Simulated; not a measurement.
# In$_{2}$O$_{3}$: field-gradient calculation

System: In$_{2}$O$_{3}$ (R-3c, 10 atoms in the cell).
Method: DFT, PBE, plane waves, PAW, no spin polarisation.

Figures and captions count atoms from 1; the log counts them from 0 in places.

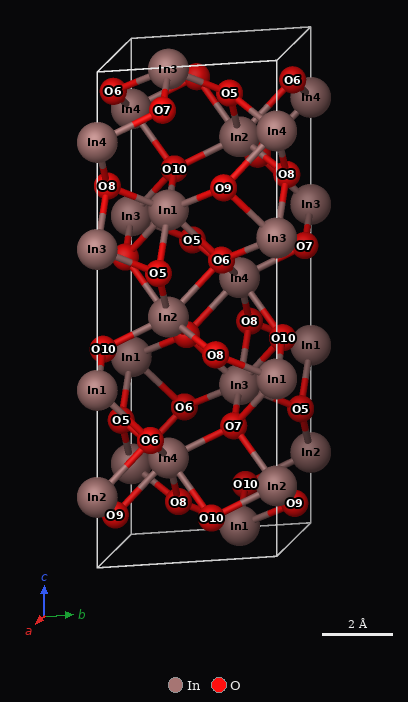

The input geometry (ball-and-stick view of the cell 3 times as large as that of the calculation, set on its symmetry axes, seen slightly off an axis; atoms are numbered from 1 in the order of the input). Near neighbours in the crystal (not all of them lie inside the picture): In has 6 O at 2.12 to 2.26 Å; O has 4 In at 2.12 to 2.26 Å.

## Input
```yaml
crystal:
  lattice:
    - [2.7435, 1.5839604635, 4.8366666667]
    - [-2.7435, 1.5839604635, 4.8366666667]
    - [0.0, -3.167920927, 4.8366666667]
  atoms:
    - { symbol: In, position: [0.3579101274, 0.3579101274, 0.3579101274] }
    - { symbol: In, position: [0.1420898726, 0.1420898726, 0.1420898726] }
    - { symbol: In, position: [0.6420898726, 0.6420898726, 0.6420898726] }
    - { symbol: In, position: [0.8579101274, 0.8579101274, 0.8579101274] }
    - { symbol: O, position: [0.5459307774, 0.9540692226, 0.25] }
    - { symbol: O, position: [0.25, 0.5459307774, 0.9540692226] }
    - { symbol: O, position: [0.9540692226, 0.25, 0.5459307774] }
    - { symbol: O, position: [0.4540692226, 0.0459307774, 0.75] }
    - { symbol: O, position: [0.75, 0.4540692226, 0.0459307774] }
    - { symbol: O, position: [0.0459307774, 0.75, 0.4540692226] }
kpoints:
  mp_grid: { grid: [4, 4, 4] }
scf:
  occupations: { method: gaussian, width: 0.005 }
hamiltonian:
  xc: pbe
  pseudopotentials: { kind: paw, frozen_core: stored }
output:
  forces: true
  stress: true
  populations: true
  efg: { quadrupole_moments_barn: { In: 0.772, O: -0.02558 } }
```

Run on 1 thread of AMD EPYC (Zen 5), 64 GiB of memory available, shared host.

Launched with:
```bash
dft run input.yaml --threads 1 --pin off --max-ram 3072MiB --backend cpu --events-out ev --progress --plain --runs-dir out
```

## What the program printed
```
In: output.efg is read without spin–orbit coupling, which moves field gradients at and beside such atoms by some per cent and up to a factor of two; PAW files take it under magnetization.noncollinear and magnetization.spin_orbit
Engine: dft, x86_64-unknown-linux-gnu
Pseudopotentials: kind: paw
Pseudopotential: In, paw, valence charge 13, recommended cutoff 420 eV (normal), In.paw
Pseudopotential: O, paw, valence charge 6, recommended cutoff 420 eV (normal), O.paw
Functional definition: PBE
  parameter kappa = 0.804
  parameter beta = 0.06672455060314922
  exchange = pbe_x(kappa = kappa, mu = beta*pi^2/3)
  correlation = pbe_c(beta = beta)
Crystal: 10 atoms, lattice volume = 126.109 Å³
Basis set: ecut = 420 eV, 2453 PW (Γ), exchange–correlation on 80×80×80 points (8 copies of the dense FFT grid, shifted against one another)
Bands: 54, of which v1, the nominal top of the filled ones, is band 44 counted from 1 (43 counted from 0)
Symmetry: 12 space group operations
Space group: R-3c (ITA 167), of the structure as read, at distance tolerance 5.0e-5 Å
k-points: 13 of 64
Non-local potential: In, projectors of the file, l = 0: 2, l = 1: 2, l = 2: 2, l = 3: 2
Non-local potential: O, projectors of the file, l = 0: 2, l = 1: 2, l = 2: 1
PAW form: soft (Blöchl's): semilocal exchange-correlation on the pseudo side does not see the compensation charge
PAW one-centre angular grid: In, 590 points (default); XC on 64 Gauss nodes
PAW one-centre angular grid: O, 110 points (default); XC on 64 Gauss nodes
Initial density: superposition of atomic densities (neutral atoms: chi_scale 0, normalization atom), corrected by the library's trained network
Initial wavefunctions: pseudopotential atomic-orbital guess
Functional: x = pbe(κ = 0.804, μ = 0.2195149727645171), c = pbe(β = 0.06672455060314922)
SCF iter   1: F=—  HF=-25796.297769 eV  |F-HF|=—  |Δ(HF+E_count)|=         —  Δρ=9.59e-4  dr2=3.73e-4  ethr=1.77e-3  ⟨swp⟩=6.2  Hψ=2886  notcnv=0  defer=1
preconditioner: auto → Resta (q_TF=auto, 2.569 Å⁻¹)  ε∞=4.6  [insulator: Δε(μ)=1.293 eV  Ē_g=16.371 eV  σ=0.005 eV  W_gap=1.00  n_scr=32 (ndim 8)  ℏωp=31.0 eV  f_vac=0.018  D(μ)=0.00/eV (n_scr^D=0)  ε∞_Penn≈4.6]
SCF iter   2: F=—  HF=-25796.298450 eV  |F-HF|=—  |Δ(HF+E_count)|=   6.81e-4  Δρ=5.23e-4  dr2=8.53e-5  ethr=4.24e-7  ⟨swp⟩=3.0  Hψ=1696  notcnv=0  defer=67
SCF iter   3: F=—  HF=-25796.298817 eV  |F-HF|=—  |Δ(HF+E_count)|=   3.67e-4  Δρ=2.06e-4  dr2=2.32e-5  ethr=9.69e-8  ⟨swp⟩=2.0  Hψ=932  notcnv=0  defer=67
SCF iter   4: F=—  HF=-25796.298870 eV  |F-HF|=—  |Δ(HF+E_count)|=   5.30e-5  Δρ=3.34e-5  dr2=1.54e-6  ethr=2.64e-8  ⟨swp⟩=2.8  Hψ=1236  notcnv=0  defer=67
SCF iter   5: F=—  HF=-25796.298871 eV  |F-HF|=—  |Δ(HF+E_count)|=   1.06e-6  Δρ=9.81e-6  dr2=1.29e-7  ethr=1.75e-9  ⟨swp⟩=3.0  Hψ=1321  notcnv=0  defer=67
SCF iter   6: F=-25796.298871 eV  HF=-25796.298871 eV  |F-HF|=8.38e-9  |Δ(HF+E_count)|=   1.12e-7  Δρ=3.35e-6  dr2=1.29e-8  ethr=1.14e-10  ⟨swp⟩=8.8  Hψ=2978  notcnv=0
SCF 1 converged in 6 iterations: F = -25796.298871 eV  dr2 = 1.29e-8
  greatest PAW one-centre occupation: 0.990 electrons in one spin orbital (limit 2), on the In atom at site 3 (counted from 0), in its partial waves of l = 2
```

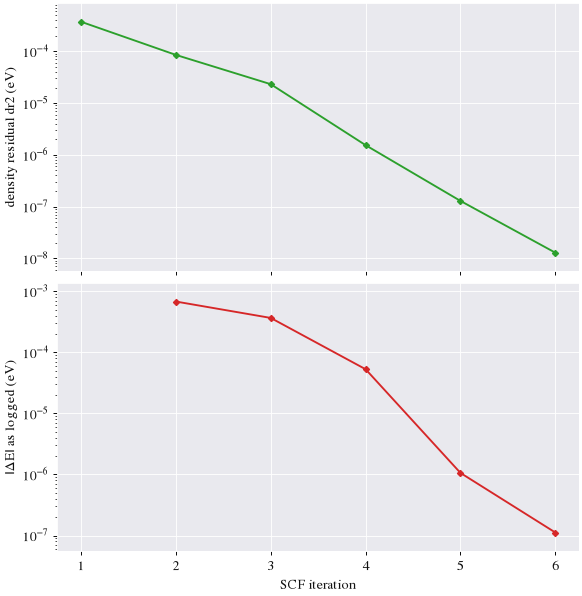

Convergence of the self-consistent field: density residual dr2 and size of the energy change against the SCF iteration. The residual falls at every step.

```
SCF converged after 6 iterations
Free energy (F): -25796.298871 eV
Harris-Foulkes:  -25796.298871 eV  (|F-HF|=8.38e-9)
Internal energy: -25796.298871 eV  (E = F + TS)
E sigma→0 (E₀):  -25796.298871 eV
Fermi energy:    9.642373 eV
--- Per-component energies (eV) ---
  E_band       = 41.697291
  E_kinetic    = 2036.696022
  E_local      = -5859.173473  (includes V_loc(G=0)·N_el)
  E_nonlocal   = 1774.988444
  E_hartree    = 2255.781088
  E_xc         = -1298.867996
  E_vxc        = -957.426424  (∫ρ·V_xc dr)
  E_paw        = -17593.219715  (= ΣΔE_a)
  E_vpaw       = -1464.963417  (= ΣTr[D̂ρ^β])
  E_aug_tail   = 0.014529  (compensation charges beyond the density's cutoff)
  E_ewald      = -7112.517770
  E_smearing   = -0.000000  (= −TS)
  E_closure    = -0.000000  (closes the sum)
  Σ components = -25796.298871   (vs F -25796.298871, Δ=0.00e0)
--- Forces (eV/Å), atoms counted from 1 ---
  atom   1  In     0.00000000    -0.00000000    -0.01160593
  atom   2  In     0.00000000     0.00000000     0.01160593
  atom   3  In    -0.00000000     0.00000000     0.01160593
  atom   4  In    -0.00000000    -0.00000000    -0.01160593
  atom   5  O     -0.00686302    -0.00000000    -0.00000000
  atom   6  O      0.00343151    -0.00594355    -0.00000000
  atom   7  O      0.00343151     0.00594355    -0.00000000
  atom   8  O      0.00686302     0.00000000     0.00000000
  atom   9  O     -0.00343151     0.00594355     0.00000000
  atom  10  O     -0.00343151    -0.00594355     0.00000000
  max |Σ_I F_I| component: 1.08e-17 eV/Å
--- Stress (GPa, compression-positive) ---
        8.880261       0.000000       0.000000
        0.000000       8.880261      -0.000000
        0.000000       0.000000       7.192874
  P = ⅓ Tr σ = 8.3178 GPa (83.178 kbar)
--- PAW observables at the nuclei: V_zz in 10²¹ V/m², potentials from the cell's mean, atoms counted from 1 ---
  atom   1  In V_zz =    +4.394628   η = 0.0000   by run symmetry: allowed   C_q = +82.0340 MHz
            electrostatic potential = -7941.722531 V   contact ρ = none
  atom   2  In V_zz =    +4.394628   η = 0.0000   by run symmetry: allowed   C_q = +82.0340 MHz
            electrostatic potential = -7941.722531 V   contact ρ = none
  atom   3  In V_zz =    +4.394628   η = 0.0000   by run symmetry: allowed   C_q = +82.0340 MHz
            electrostatic potential = -7941.722531 V   contact ρ = none
  atom   4  In V_zz =    +4.394628   η = 0.0000   by run symmetry: allowed   C_q = +82.0340 MHz
            electrostatic potential = -7941.722531 V   contact ρ = none
  atom   5  O  V_zz =    -4.522324   η = 0.5584   by run symmetry: allowed   C_q = +2.7972 MHz
            electrostatic potential = -627.700261 V   contact ρ = none
  atom   6  O  V_zz =    -4.522324   η = 0.5584   by run symmetry: allowed   C_q = +2.7972 MHz
            electrostatic potential = -627.700261 V   contact ρ = none
  atom   7  O  V_zz =    -4.522324   η = 0.5584   by run symmetry: allowed   C_q = +2.7972 MHz
            electrostatic potential = -627.700261 V   contact ρ = none
  atom   8  O  V_zz =    -4.522324   η = 0.5584   by run symmetry: allowed   C_q = +2.7972 MHz
            electrostatic potential = -627.700261 V   contact ρ = none
  atom   9  O  V_zz =    -4.522324   η = 0.5584   by run symmetry: allowed   C_q = +2.7972 MHz
            electrostatic potential = -627.700261 V   contact ρ = none
  atom  10  O  V_zz =    -4.522324   η = 0.5584   by run symmetry: allowed   C_q = +2.7972 MHz
            electrostatic potential = -627.700261 V   contact ρ = none
--- Band table (eV; the first three rows and the last of 13) ---
  k-point 0: bands = ["-8.6429", "-7.7494", "-7.7494", "-7.5334", "-7.5334", "-7.4511", "-3.3247", "-3.3247", "-3.1653", "-3.1653", "-3.1615", "-3.0392", "-3.0117", "-3.0117", "-2.9666", "-2.9666", "-2.9128", "-2.9128", "-2.7921", "-2.7921", "-2.7913", "-2.7856", "-2.4893", "-2.4893", "-1.7788", "-1.7788", "3.3465", "3.7146", "4.9653", "4.9653", "5.6928", "6.0083", "6.3485", "6.3485", "6.4977", "8.2445", "8.2445", "8.5124", "8.6164", "8.6164", "8.7370", "8.7370", "8.9698", "8.9698", "10.2907", "14.5529", "15.3004", "16.2984", "18.2859", "18.2859", "18.4008", "18.5797", "18.9236", "18.9236"]
  k-point 1: bands = ["-8.4747", "-7.7301", "-7.7155", "-7.6861", "-7.5692", "-7.5032", "-3.2941", "-3.2598", "-3.1995", "-3.1755", "-3.1313", "-3.0618", "-3.0084", "-2.9895", "-2.9850", "-2.9836", "-2.9227", "-2.9101", "-2.8427", "-2.7991", "-2.7876", "-2.6175", "-2.5467", "-2.4532", "-2.0111", "-1.8693", "3.6126", "3.7497", "4.4098", "5.4466", "5.6583", "6.2224", "6.7169", "6.8637", "7.1847", "7.2276", "7.8836", "7.9028", "8.4478", "8.4545", "8.5996", "8.6142", "8.8324", "8.9941", "11.8707", "15.0410", "15.0742", "15.6973", "16.9179", "17.5580", "18.5417", "18.9472", "19.3722", "19.4513"]
  k-point 2: bands = ["-8.0757", "-8.0757", "-7.6578", "-7.6578", "-7.6151", "-7.6151", "-3.2649", "-3.2649", "-3.1347", "-3.1347", "-3.0887", "-3.0887", "-3.0638", "-3.0638", "-2.9650", "-2.9650", "-2.9104", "-2.9104", "-2.7901", "-2.7901", "-2.7809", "-2.7809", "-2.3587", "-2.3587", "-2.1602", "-2.1602", "3.9025", "3.9025", "4.7186", "4.7186", "6.1824", "6.1824", "6.7230", "6.7230", "7.4967", "7.4967", "8.0338", "8.0338", "8.0835", "8.0835", "8.2761", "8.2761", "8.9406", "8.9406", "13.9820", "13.9820", "14.9280", "14.9280", "17.4523", "17.4523", "18.1998", "18.1998", "19.3189", "19.3189"]
  k-point 12: bands = ["-8.0839", "-8.0839", "-7.6438", "-7.6438", "-7.6438", "-7.6438", "-3.2148", "-3.2148", "-3.2065", "-3.2065", "-3.2065", "-3.2065", "-3.0323", "-3.0323", "-3.0323", "-3.0323", "-2.8100", "-2.8100", "-2.8100", "-2.8100", "-2.6947", "-2.6947", "-2.2194", "-2.2194", "-2.2194", "-2.2194", "4.0050", "4.0050", "5.3906", "5.3906", "6.0818", "6.0818", "6.0818", "6.0818", "6.9894", "6.9894", "7.9053", "7.9053", "7.9053", "7.9053", "8.8205", "8.8205", "8.8205", "8.8205", "13.4247", "13.4247", "16.2206", "16.2206", "17.3148", "17.3148", "18.8022", "18.8022", "18.8022", "18.8022"]
--- Löwdin populations: 10 sites ---
  site symbol       q [e]
     0     In     11.8203
     1     In     11.8203
     2     In     11.8203
     3     In     11.8203
     4      O      6.7424
     5      O      6.7424
     6      O      6.7424
     7      O      6.7424
     8      O      6.7424
     9      O      6.7424
  spilling = 0.003009 (of n_electrons = 88.000000)
```

## File populations.tsv
```
# site	symbol	l	j	q
# orbitals = lowdin
# n_electrons = 88.000000
# spilling = 0.003009
0	In	0_5S	-	0.681510
0	In	1_5P	-	1.151582
0	In	2_4D	-	9.987178
1	In	0_5S	-	0.681510
1	In	1_5P	-	1.151582
1	In	2_4D	-	9.987178
2	In	0_5S	-	0.681510
2	In	1_5P	-	1.151582
2	In	2_4D	-	9.987178
3	In	0_5S	-	0.681510
3	In	1_5P	-	1.151582
3	In	2_4D	-	9.987178
4	O	0_2S	-	1.718811
4	O	1_2P	-	5.023540
5	O	0_2S	-	1.718811
5	O	1_2P	-	5.023540
6	O	0_2S	-	1.718811
6	O	1_2P	-	5.023540
7	O	0_2S	-	1.718811
7	O	1_2P	-	5.023540
8	O	0_2S	-	1.718811
8	O	1_2P	-	5.023540
9	O	0_2S	-	1.718811
9	O	1_2P	-	5.023540
```

## Summary

```csv
quantity,value
outcome,converged
space group (tolerance 0.01 Å),R-3c (167)
electrons treated,88
free energy,−25796.2989 eV
Fermi energy,9.642 eV
gap on the k-point mesh,1.30 eV
pressure,8.32 GPa
field gradient V_zz (10²¹ V/m²),"In 4.39, In 4.39, In 4.39, In 4.39, O −4.52, O −4.52, O −4.52, O −4.52 (the first 8 of 10 sites)"
"largest force (length of the vector), held atoms and coordinates included",0.012 eV/Å
wall time,1.9 s
peak memory,0.47 GiB
```

## Notes

Settings chosen away from the usual ones: scf.occupations.method = "gaussian", scf.occupations.width = 0.005. Warnings of the run: the field gradients leave out spin–orbit coupling. The cell is under a pressure of 8.3 GPa at this level, so it is not at its equilibrium volume.
